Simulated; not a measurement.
**Single-point calculation of CH4**

CH4, computed with RHF-CCSD(T), frozen core/def2-TZVPP.

The geometry comes from this level: PBE0-D4/def2-TZVP.

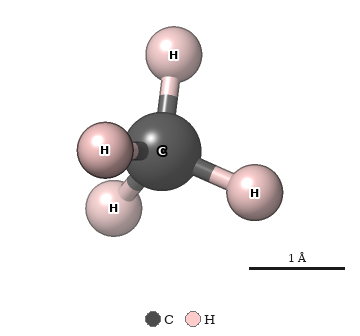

*The structure (ball-and-stick view, seen at a tilt).*

## Input
```yaml
crystal:
  periodic: [false, false, false]
  atoms:
    - {symbol: C, position_ang: [1.544928, -1.884576, 0.605969]}
    - {symbol: H, position_ang: [1.114067, -1.085210, 1.208230]}
    - {symbol: H, position_ang: [2.467499, -2.232130, 1.070103]}
    - {symbol: H, position_ang: [1.760307, -1.509966, -0.394347]}
    - {symbol: H, position_ang: [0.837840, -2.711021, 0.539874]}
basis:
  gaussian: {orbitals: def2-TZVPP}
correlation: {method: ccsd_t}
```

Run on 8 threads of Intel Xeon @ 2.50GHz, 180 GiB of memory available, shared host.

Launch command:
```bash
dft run in.yaml --threads 8 --pin off --events-out ev --progress --plain --max-ram 19148MiB
```

## Output
```
Functional definition: HF
  name "HF"
  cite "Fock, Z. Phys. 61, 126 (1930) doi:10.1007/BF01340294"
  parent pbe
  exchange = exact_x
  correlation = 0
482 factors; integrals over basis functions are off by at most 8.7e-4 eV
mean field evaluation 1: about -1093.0916 eV, gradient 2.2e1 eV
mean field evaluation 2: about -1093.0932 eV, gradient 2.2e1 eV
mean field evaluation 4: about -1094.2762 eV, gradient 1.5e0 eV
mean field evaluation 8: about -1094.2876 eV, gradient 1.9e-4 eV
mean field evaluation 16: about -1094.2873 eV, gradient 1.9e-1 eV
mean field -1094.28756688 eV, -40.2143263480 hartree, gradient 9.6e-7 eV, S^2 0.000000; 0 other end points of the search recorded, 0 dependent functions left out
1 core orbitals not correlated: weight in the atoms' cores, before any rotation towards them, 1.000 or more for the frozen orbitals, at most 0.000 for the correlated occupied ones
reference -1094.28756688 eV, -40.2143263480 hartree; 4, 4 occupied and 82, 82 virtual orbitals, 482 factors
second order -5.38053042 eV of doubles, -0.00000000 eV of singles
cycle   1  -5.77368415 eV  change   -3.9e-1 eV  update   4.2e-2
cycle   2  -5.91805056 eV  change   -1.4e-1 eV  update   1.2e-2
cycle   3  -5.93370817 eV  change   -1.6e-2 eV  update   3.5e-3
cycle   4  -5.93347518 eV  change    2.3e-4 eV  update   7.9e-4
cycle   5  -5.93355892 eV  change   -8.4e-5 eV  update   1.7e-4
cycle   6  -5.93356800 eV  change   -9.1e-6 eV  update   3.4e-5
cycle   7  -5.93358099 eV  change   -1.3e-5 eV  update   7.3e-6
cycle   8  -5.93358103 eV  change   -4.3e-8 eV  update   1.3e-6
```

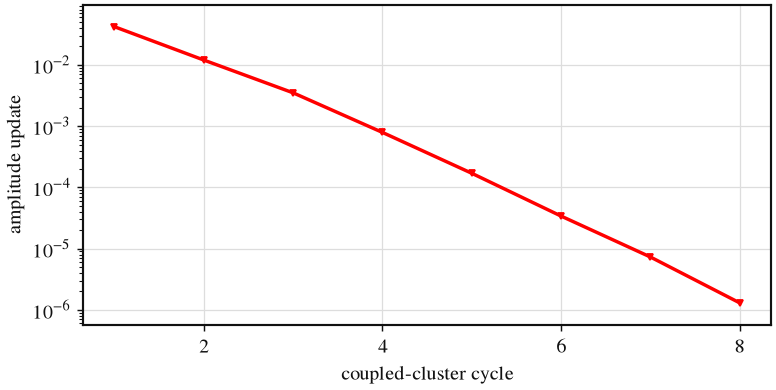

*Convergence of the coupled-cluster equations: amplitude update against the coupled-cluster cycle.*

The residual falls at every step.

```
perturbative correction -0.16938464 eV, -0.0062247708 hartree
Total energy: -1100.39053255 eV, -40.4386061997 hartree
```

## Summary

- outcome: converged
- total energy: −1100.3905 eV
- mean-field energy: −1094.2876 eV
- CCSD correlation: −5.9336 eV
- (T) correction: −0.1694 eV
- T1 diagnostic: 0.007
- SCF solution under orbital rotations: stable
- wall time: 1.2 s (CPU time 4.3 s)
- peak memory: 0.66 GiB
